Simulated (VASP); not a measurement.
# Mesh, vacuum, cutoff and functional for a few sheets of PtS2

Aim: find which settings matter for a slab model of a few sheets of PtS2, and what they cost.

Main program and level: VASP 6.6.1; PBE; plane waves and PAW (S, Pt), in the first sound run; inputs show where later runs differ.

### 1. The starting structure

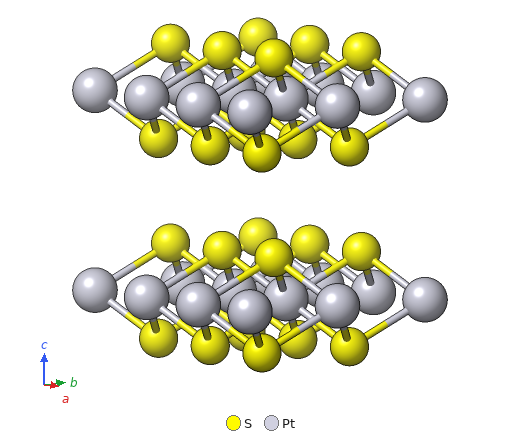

Start, viewed from the side, with the c axis up; sulfur yellow, platinum light grey. 3×2×1 cells are drawn. Some periodic images of atoms are drawn too.

The cell holds 6 atoms: 4 S and 2 Pt. Its edges and angles: a = 3.543 Å, b = 3.543 Å, c = 22.326 Å, α = 90.0°, β = 90.0°, γ = 120.0°. It derives from PtS2. a few sheets cut from a layered arrangement of the crystal. Vacuum lies along c.

### 2. The base run

The base run sets the number that all others are held against.

INCAR

```
SYSTEM = PtS2
PREC = Normal
ENCUT = 350
EDIFF = 1E-06
NELM = 120
ISMEAR = 0
SIGMA = 0.05
LREAL = .FALSE.
ALGO = Normal
GGA = PE
NBANDS = 28
LORBIT = 11
LWAVE = .FALSE.
LCHARG = .FALSE.
KPAR = 4
IDIPOL = 3
LDIPOL = .TRUE.
DIPOL = 0.5 0.5 0.5
LVHAR = .TRUE.
LVACPOTAV = .TRUE.
NEDOS = 1500
```

POSCAR

```
PtS2
1.0
    3.5432000000      0.0000000000      0.0000000000
   -1.7716000000      3.0685012110      0.0000000000
    0.0000000000      0.0000000000     22.3264152000
S Pt
4 2
Direct
    0.3333333330      0.6666666670      0.6640750460
    0.6666666670      0.3333333330      0.5616127750
    0.3333333330      0.6666666670      0.4383872250
    0.6666666670      0.3333333330      0.3359249540
    0.0000000000      0.0000000000      0.6128439110
    0.0000000000      0.0000000000      0.3871560890
```

KPOINTS

```
Automatic mesh
0
Gamma
9 9 1
0 0 0
```

The projector-augmented-wave data sets are S and Pt (PBE family, release 64).

The run is started by

```bash
> mpirun -np 4 vasp_std
```

What it wrote:

```text
[banner, memory and clock lines left out]
running    4 mpi-ranks, on    1 nodes
 distrk:  each k-point on    1 cores,    4 groups
 distr:  one band on    1 cores,    1 groups

 POSCAR found type information on POSCAR S Pt
 POSCAR found :  2 types and       6 ions
 LDA part: xc-table for (Slater+PW92), standard interpolation
 POSCAR, INCAR and KPOINTS ok, starting setup
 FFT: planning ... GRIDC
 FFT: planning ... GRID_SOFT
 FFT: planning ... GRID
 WAVECAR not read
 entering main loop
       N       E                     dE             d eps       ncg     rms          rms(c)
DAV:   1     0.285572984174E+03    0.28557E+03   -0.14918E+04   672   0.945E+02
DAV:   2    -0.672773566627E+01   -0.29230E+03   -0.28322E+03   928   0.224E+02
DAV:   3    -0.325523893887E+02   -0.25825E+02   -0.25011E+02   792   0.733E+01
DAV:   4    -0.333862761185E+02   -0.83389E+00   -0.83082E+00   908   0.140E+01
DAV:   5    -0.334046523829E+02   -0.18376E-01   -0.18302E-01   844   0.209E+00    0.282E+01
DAV:   6    -0.309574168435E+02    0.24472E+01   -0.15564E+01   740   0.311E+01    0.183E+01
DAV:   7    -0.306942345079E+02    0.26318E+00   -0.40547E+00   720   0.170E+01    0.672E+00
DAV:   8    -0.305744714958E+02    0.11976E+00   -0.27566E-01   760   0.428E+00    0.170E+00
DAV:   9    -0.305572331413E+02    0.17238E-01   -0.89160E-02   772   0.230E+00    0.495E-01
DAV:  10    -0.305579882907E+02   -0.75515E-03   -0.77846E-03   824   0.493E-01    0.639E-01
DAV:  11    -0.305590985223E+02   -0.11102E-02   -0.23541E-03   772   0.344E-01    0.793E-01
DAV:  12    -0.305599317806E+02   -0.83326E-03   -0.11362E-03   760   0.280E-01    0.878E-01
DAV:  13    -0.305594117458E+02    0.52003E-03   -0.19885E-04   820   0.737E-02    0.775E-01
DAV:  14    -0.305592519358E+02    0.15981E-03   -0.32518E-05   844   0.238E-02    0.717E-01
DAV:  15    -0.305590568301E+02    0.19511E-03   -0.50838E-05   796   0.313E-02    0.632E-01
DAV:  16    -0.305589481973E+02    0.10863E-03   -0.20872E-05   840   0.195E-02    0.577E-01
DAV:  17    -0.305587265378E+02    0.22166E-03   -0.10832E-04   736   0.422E-02    0.442E-01
DAV:  18    -0.305584811609E+02    0.24538E-03   -0.33154E-04   736   0.734E-02    0.209E-01
DAV:  19    -0.305584333830E+02    0.47778E-04   -0.64861E-05   852   0.333E-02    0.114E-01
DAV:  20    -0.305584206450E+02    0.12738E-04   -0.12081E-05   728   0.148E-02    0.689E-02
DAV:  21    -0.305584140890E+02    0.65561E-05   -0.96369E-06   780   0.127E-02    0.290E-02
DAV:  22    -0.305584122937E+02    0.17952E-05   -0.35066E-06   664   0.787E-03    0.495E-03
DAV:  23    -0.305584121875E+02    0.10627E-06   -0.28857E-07   404   0.275E-03
|                                                                             |
|           W    W    AA    RRRRR   N    N  II  N    N   GGGG   !!!           |
|           W    W   A  A   R    R  NN   N  II  NN   N  G    G  !!!           |
|           W    W  A    A  R    R  N N  N  II  N N  N  G       !!!           |
|           W WW W  AAAAAA  RRRRR   N  N N  II  N  N N  G  GGG   !            |
|           WW  WW  A    A  R   R   N   NN  II  N   NN  G    G                |
|           W    W  A    A  R    R  N    N  II  N    N   GGGG   !!!           |
|                                                                             |
|     Did not find any points to average over, which means that no vacuum     |
|     field-free region was found. Please increase the size of  your cell     |
|     in the dimension of the dipole correction to obtain accurate            |
|     workfunction values.                                                    |
|                                                                             |

   1 F= -.30558412E+02 E0= -.30558412E+02  d E =-.966200E-11
```

The job ended after 15 s (4 MPI ranks of Intel Xeon Platinum 8259CL at 2.50GHz (Skylake/Cascade Lake), shared host; peak memory 0.74 GiB).

Lines that name or quote the potential files are left out of all logs, and their timing lines are given in words.

OUTCAR, selected parts (step 2):

```text
ion  position               nearest neighbor table
   1  0.333  0.667  0.664-   5 2.34   5 2.34   5 2.34
   2  0.667  0.333  0.562-   5 2.34   5 2.34   5 2.34
   3  0.333  0.667  0.438-   6 2.34   6 2.34   6 2.34
   4  0.667  0.333  0.336-   6 2.34   6 2.34   6 2.34
   5  0.000  0.000  0.613-   1 2.34   1 2.34   1 2.34   2 2.34   2 2.34   2 2.34
   6  0.000  0.000  0.387-   4 2.34   4 2.34   4 2.34   3 2.34   3 2.34   3 2.34

  LATTYP: Found a hexagonal cell.
 ALAT       =     3.5432000000
 C/A-ratio  =     6.3012009483

 Subroutine GETGRP returns: Found 12 space group operations
 (whereof 12 operations were pure point group operations)

The static configuration has the point symmetry D_3d.

 Found     12 irreducible k-points:

   k-points           NKPTS =     12   k-points in BZ     NKDIM =     12   number of bands    NBANDS=     28

   dimension x,y,z NGX =    16 NGY =   16 NGZ =  108
   dimension x,y,z NGXF=    32 NGYF=   32 NGZF=  216

   ENCUT  =  350.0 eV  25.72 Ry    5.07 a.u.   5.40  5.40 34.06*2*pi/ulx,y,z

   NELECT =      44.0000    total number of electrons

 k-points in reciprocal lattice and weights: Automatic mesh
   0.00000000  0.00000000  0.00000000       0.012
   0.11111111  0.00000000  0.00000000       0.074
   0.22222222  0.00000000  0.00000000       0.074
   0.33333333  0.00000000  0.00000000       0.074
   0.44444444  0.00000000  0.00000000       0.074
   0.11111111  0.11111111  0.00000000       0.074
   0.22222222  0.11111111  0.00000000       0.148
   0.33333333  0.11111111  0.00000000       0.148
   0.44444444  0.11111111  0.00000000       0.074
   0.22222222  0.22222222  0.00000000       0.074
   0.33333333  0.22222222  0.00000000       0.148
   0.33333333  0.33333333  0.00000000       0.025

 dipolmoment           0.000000      0.000000      0.000000 electrons x Angstroem

 average (electrostatic) potential at core
       1 -92.0396       2 -92.1069       3 -92.1069       4 -92.0396       5 -75.1825
       6 -75.1825

 E-fermi :   0.0433

 k-point     1 :       0.0000    0.0000    0.0000
  band No.  band energies     occupation
    ...
     18      -1.2665      2.00000
     19      -1.2665      2.00000
     20      -1.1710      2.00000
     21      -1.1709      2.00000
     22      -0.5277      2.00000
     23       2.5919      0.00000
     24       2.5919      0.00000
     25       2.8278      0.00000
     26       2.8278      0.00000
     27       4.6967      0.00000
    ...

 k-point     2 :       0.1111    0.0000    0.0000
  band No.  band energies     occupation
    ...
     18      -1.2090      2.00000
     19      -1.1100      2.00000
     20      -0.9964      2.00000
     21      -0.8851      2.00000
     22      -0.1758      2.00000
     23       1.8439      0.00000
     24       2.0737      0.00000
     25       2.3415      0.00000
     26       2.6126      0.00000
     27       5.0872      0.00000
    ...

 k-point     3 :       0.2222    0.0000    0.0000
  band No.  band energies     occupation
    ...
     18      -1.3487      2.00000
     19      -1.2290      2.00000
     20      -1.0174      2.00000
     21      -0.9204      2.00000
     22      -0.4211      2.00000
     23       1.0414      0.00000
     24       1.3855      0.00000
     25       2.0578      0.00000
     26       2.3597      0.00000
     27       5.4562      0.00000
    ...

  Total        7.3165437      7.3165437      6.3572045      0.0000000      0.0000000      0.0000000
  in kB       48.2920442     48.2920443     41.9600311      0.0000000      0.0000000      0.0000000
  external PRESSURE =      46.1813732 kB  Pullay stress =       0.0000000 kB

  energy-cutoff  :      350.00
  volume of cell :      242.74
      direct lattice vectors                 reciprocal lattice vectors
     3.543200000  0.000000000  0.000000000     0.282230752  0.162946001  0.000000000
    -1.771600000  3.068501211  0.000000000     0.000000000  0.325892001  0.000000000
     0.000000000  0.000000000 22.326415200     0.000000000  0.000000000  0.044789994

 POSITION                                       TOTAL-FORCE (eV/Angst)
 -----------------------------------------------------------------------------------
     -0.00000      2.04567     14.82642         0.000000      0.000000      1.404454
      1.77160      1.02283     12.53880        -0.000000     -0.000000     -1.151583
     -0.00000      2.04567      9.78762        -0.000000      0.000000      1.151583
      1.77160      1.02283      7.50000         0.000000      0.000000     -1.404454
      0.00000      0.00000     13.68261         0.000000     -0.000000     -0.114676
      0.00000      0.00000      8.64381         0.000000      0.000000      0.114676
 -----------------------------------------------------------------------------------
    total drift:                                0.000000      0.000000      0.000000

  FREE ENERGIE OF THE ION-ELECTRON SYSTEM (eV)
  ---------------------------------------------------
  free  energy   TOTEN  =       -30.5584121875 eV

  energy  without entropy=      -30.5584121875  energy(sigma->0) =      -30.55841219

 vacuum level on the upper side and lower side of the slab         5.549         5.549

 total charge
# of ion       s       p       d       tot
------------------------------------------
    1        1.357   2.313   0.000   3.669
    2        1.360   2.306   0.000   3.666
    3        1.360   2.306   0.000   3.666
    4        1.357   2.313   0.000   3.669
    5        0.731   0.874   8.026   9.631
    6        0.731   0.874   8.026   9.631
--------------------------------------------------
tot          6.895  10.985  16.052  33.931

[... 3 further parts left out ...]
```

The gap is read on the k-mesh alone, so it is an upper bound where the band edges lie off the mesh.

Numbers from this step:

| Item | Value |
| --- | --- |
| electronic cycles | 23 |
| electrons | 44 |
| free energy (TOTEN) | -30.56 eV |
| Fermi energy | 0.0433 eV |
| metallic | no |
| dipole moment | 0, 0, 0 e·Å |
| vacuum levels | 5.549, 5.549 eV |
| ionisation potentials of the upper and lower face | 5.725, 5.725 eV |
| electron affinities of the upper and lower face | 4.508, 4.508 eV |
| highest filled level below the vacuum | 5.725 eV |
| gap on the k-mesh | 1.217 eV |
| least direct gap on the k-mesh | 1.463 eV |

Zero at the Fermi level. Table of planar average of the electrostatic potential by height:

```
height (Å)  planar average of the electrostatic potential (eV)
         0                                                5.51
         2                                                5.51
         4                                                5.51
         6                                                5.09
         8                                               -12.3
        10                                               -9.87
        12                                               -3.00
        14                                               -12.8
        16                                                4.36
        18                                                5.50
        20                                                5.51
        22                                                5.51
```

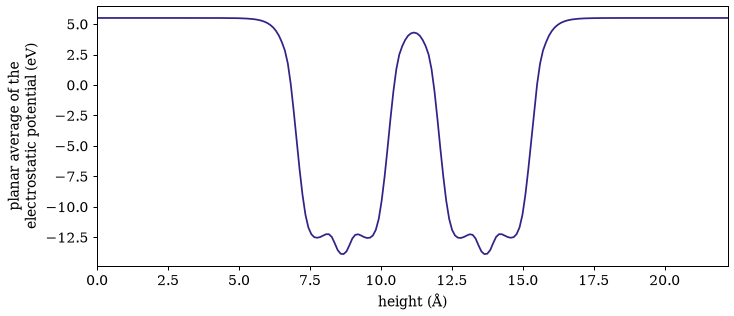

Planar average of the electrostatic potential, plotted against height.

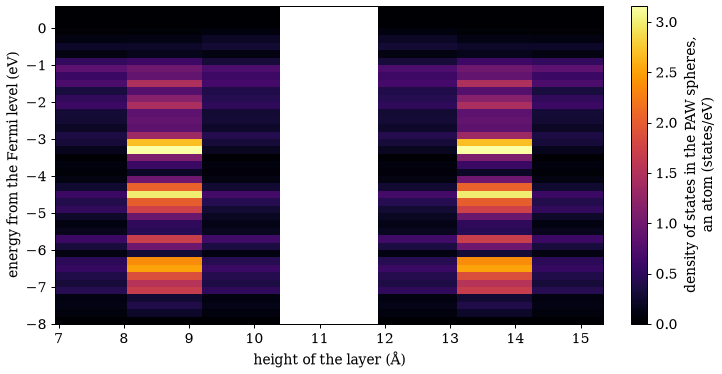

Density of states in the PAW spheres, an atom over height of the layer and energy from the Fermi level.

Force by atom:

```
atom  x (eV/Å)  y (eV/Å)  z (eV/Å)  size
  S1      0.00      0.00      1.40  1.40
  S2      0.00      0.00     -1.15  1.15
  S3      0.00      0.00      1.15  1.15
  S4      0.00      0.00     -1.40  1.40
 Pt5      0.00      0.00     -0.11  0.11
 Pt6      0.00      0.00      0.11  0.11
```

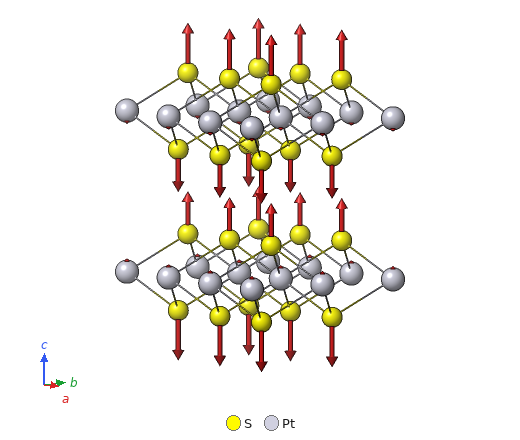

Force as arrows, the longest 1.40 eV/Å. 3×2×1 cells are drawn. Some periodic images of atoms are drawn too.

The highest filled level lies 5.72 eV below the vacuum at the upper face.

The map of layer states is cut here 0.5 eV above the Fermi level, so it leaves out the states above that.

### 3. Another mesh, mesh points along a 3, k-mesh 3×3×1

The mesh decides how well the Fermi level or the band edge is found.

Edit INCAR of step 2 so:

```diff
@@ -14,3 +14,3 @@
 LCHARG = .FALSE.
-KPAR = 4
+NCORE = 4
 IDIPOL = 3
@@ -20,2 +20 @@
 LVACPOTAV = .TRUE.
-NEDOS = 1500
```

POSCAR is that of step 2.

KPOINTS

```
Automatic mesh
0
Gamma
3 3 1
0 0 0
```

The run is started by

```bash
> mpirun -np 4 vasp_std
```

What it wrote:

```text
[banner, memory and clock lines left out]
running    4 mpi-ranks, on    1 nodes
 distrk:  each k-point on    4 cores,    1 groups
 distr:  one band on    4 cores,    1 groups

 POSCAR found type information on POSCAR S Pt
 POSCAR found :  2 types and       6 ions
 LDA part: xc-table for (Slater+PW92), standard interpolation
 POSCAR, INCAR and KPOINTS ok, starting setup
 FFT: planning ... GRIDC
 FFT: planning ... GRID_SOFT
 FFT: planning ... GRID
 WAVECAR not read
 entering main loop
       N       E                     dE             d eps       ncg     rms          rms(c)
DAV:   1     0.272714394707E+03    0.27271E+03   -0.14784E+04   168   0.940E+02
DAV:   2    -0.953554788155E+01   -0.28225E+03   -0.27506E+03   236   0.217E+02
DAV:   3    -0.329150725700E+02   -0.23380E+02   -0.23017E+02   196   0.714E+01
DAV:   4    -0.334870339690E+02   -0.57196E+00   -0.57040E+00   240   0.121E+01
DAV:   5    -0.335010136719E+02   -0.13980E-01   -0.13978E-01   212   0.192E+00    0.284E+01
DAV:   6    -0.311212019385E+02    0.23798E+01   -0.15859E+01   184   0.301E+01    0.182E+01
DAV:   7    -0.308762051437E+02    0.24500E+00   -0.41310E+00   176   0.165E+01    0.664E+00
DAV:   8    -0.307456734863E+02    0.13053E+00   -0.27351E-01   192   0.423E+00    0.162E+00
DAV:   9    -0.307295618323E+02    0.16112E-01   -0.96094E-02   192   0.231E+00    0.508E-01
DAV:  10    -0.307303315419E+02   -0.76971E-03   -0.76681E-03   216   0.484E-01    0.659E-01
DAV:  11    -0.307312915609E+02   -0.96002E-03   -0.31359E-03   200   0.394E-01    0.899E-01
DAV:  12    -0.307333610481E+02   -0.20695E-02   -0.24441E-03   216   0.300E-01    0.120E+00
DAV:  13    -0.307324772693E+02    0.88378E-03   -0.39210E-04   192   0.103E-01    0.108E+00
DAV:  14    -0.307322888926E+02    0.18838E-03   -0.25878E-05   224   0.210E-02    0.102E+00
DAV:  15    -0.307320521758E+02    0.23672E-03   -0.37529E-05   208   0.269E-02    0.951E-01
DAV:  16    -0.307319469542E+02    0.10522E-03   -0.98108E-06   216   0.159E-02    0.911E-01
DAV:  17    -0.307316885801E+02    0.25837E-03   -0.52065E-05   204   0.306E-02    0.810E-01
DAV:  18    -0.307311609630E+02    0.52762E-03   -0.29268E-04   204   0.694E-02    0.590E-01
DAV:  19    -0.307309166381E+02    0.24432E-03   -0.11691E-04   216   0.446E-02    0.459E-01
DAV:  20    -0.307306979996E+02    0.21864E-03   -0.17280E-04   208   0.538E-02    0.289E-01
DAV:  21    -0.307306080538E+02    0.89946E-04   -0.94944E-05   192   0.401E-02    0.168E-01
DAV:  22    -0.307305880916E+02    0.19962E-04   -0.28406E-05   196   0.218E-02    0.105E-01
DAV:  23    -0.307305846551E+02    0.34364E-05   -0.20825E-05   188   0.181E-02    0.476E-02
DAV:  24    -0.307305850236E+02   -0.36846E-06   -0.83398E-06   196   0.113E-02
 [... a notice as in an earlier step ...]

   1 F= -.30730585E+02 E0= -.30730585E+02  d E =-.274666E-16
```

Wall time 7 s (4 MPI ranks); peak memory 0.45 GiB; 25 s of CPU time.

Parts of OUTCAR (step 3):

```text
The static configuration has the point symmetry D_3d.

 Found      3 irreducible k-points:

   k-points           NKPTS =      3   k-points in BZ     NKDIM =      3   number of bands    NBANDS=     28

   NELECT =      44.0000    total number of electrons

 E-fermi :  -0.1956

 k-point     1 :       0.0000    0.0000    0.0000
  band No.  band energies     occupation
    ...
     18      -1.1995      2.00000
     19      -1.1994      2.00000
     20      -1.1046      2.00000
     21      -1.1046      2.00000
     22      -0.4801      2.00000
     23       2.6639      0.00000
     24       2.6639      0.00000
     25       2.9005      0.00000
     26       2.9005      0.00000
     27       4.7274      0.00000
    ...

 k-point     2 :       0.3333   -0.0000    0.0000
  band No.  band energies     occupation
    ...
     18      -1.9033      2.00000
     19      -1.8747      2.00000
     20      -1.7832      2.00000
     21      -1.4049      2.00000
     22      -0.7779      2.00000
     23       1.2574      0.00000
     24       1.8852      0.00000
     25       2.1874      0.00000
     26       2.5229      0.00000
     27       5.1748      0.00000
    ...

  Total        7.0507370      7.0507370      6.2482138      0.0000000      0.0000000     -0.0000000
  in kB       46.5376166     46.5376166     41.2406501      0.0000000      0.0000000     -0.0000000
  external PRESSURE =      44.7719611 kB  Pullay stress =       0.0000000 kB

 POSITION                                       TOTAL-FORCE (eV/Angst)
 -----------------------------------------------------------------------------------
     -0.00000      2.04567     14.82642         0.000000     -0.000000      1.313475
      1.77160      1.02283     12.53880        -0.000000     -0.000000     -1.103228
     -0.00000      2.04567      9.78762         0.000000      0.000000      1.103228
      1.77160      1.02283      7.50000        -0.000000     -0.000000     -1.313475
      0.00000      0.00000     13.68261        -0.000000      0.000000     -0.028191
      0.00000      0.00000      8.64381        -0.000000      0.000000      0.028191
 -----------------------------------------------------------------------------------
    total drift:                                0.000000      0.000000      0.000000

  FREE ENERGIE OF THE ION-ELECTRON SYSTEM (eV)
  ---------------------------------------------------
  free  energy   TOTEN  =       -30.7305850236 eV

  energy  without entropy=      -30.7305850236  energy(sigma->0) =      -30.73058502

 vacuum level on the upper side and lower side of the slab         5.494         5.494

 total charge
# of ion       s       p       d       tot
------------------------------------------
    1        1.359   2.307   0.000   3.665
    2        1.360   2.304   0.000   3.664
    3        1.360   2.304   0.000   3.664
    4        1.359   2.307   0.000   3.665
    5        0.729   0.879   8.027   9.635
    6        0.729   0.879   8.027   9.635
--------------------------------------------------
tot          6.895  10.980  16.053  33.928

[... 7 parts as in an earlier step ...]

[... 3 further parts left out ...]
```

A gap read on the k-mesh alone can miss the band edges.

Numbers from this step:

| Item | Value |
| --- | --- |
| electronic cycles | 24 |
| free energy (TOTEN) | -30.73 eV |
| Fermi energy | -0.1956 eV |
| vacuum levels | 5.494, 5.494 eV |
| ionisation potentials of the upper and lower face | 5.974, 5.974 eV |
| electron affinities of the upper and lower face | 4.237, 4.237 eV |
| highest filled level below the vacuum | 5.974 eV |
| gap on the k-mesh | 1.738 eV |
| least direct gap on the k-mesh | 2.035 eV |

Force by atom:

```
atom  x (eV/Å)  y (eV/Å)  z (eV/Å)  size
  S1      0.00      0.00      1.31  1.31
  S2      0.00      0.00     -1.10  1.10
  S3      0.00      0.00      1.10  1.10
  S4      0.00      0.00     -1.31  1.31
 Pt5      0.00      0.00     -0.03  0.03
 Pt6      0.00      0.00      0.03  0.03
```

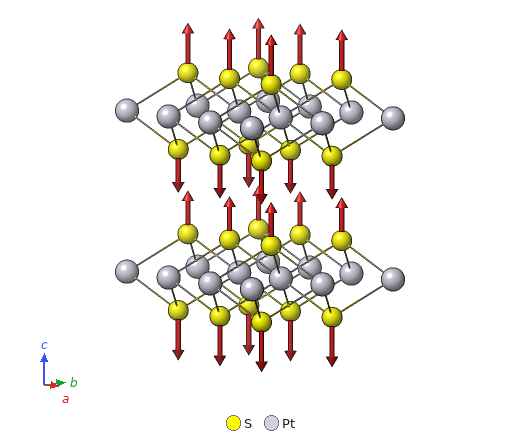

Force as arrows, the longest 1.31 eV/Å. 3×2×1 cells are drawn. Some periodic images of atoms are drawn too.

Against the base run its depth below the vacuum changes by +0.25 eV and the energy by -28.7 meV an atom.

[end of part 1 of 5]

[Lines on the potential files, build, host, timing and source positions are cut from VASP's logs without a mark.]

[Logs are printed without paths, hosts, clocks, repeated set-up lines and the standing remarks that a program may print on its own settings, such as how far it seeks lower states.]

[Hosts, paths, dates, database ids (printed as entryN), source tags and the programs' standing remarks are cut or masked in the printed files.]

[Runs that stopped without an error message from VASP are left out.]

[In band tables of VASP the shares of atoms and orbitals are scaled to a sum of 1 inside the atoms' spheres.]
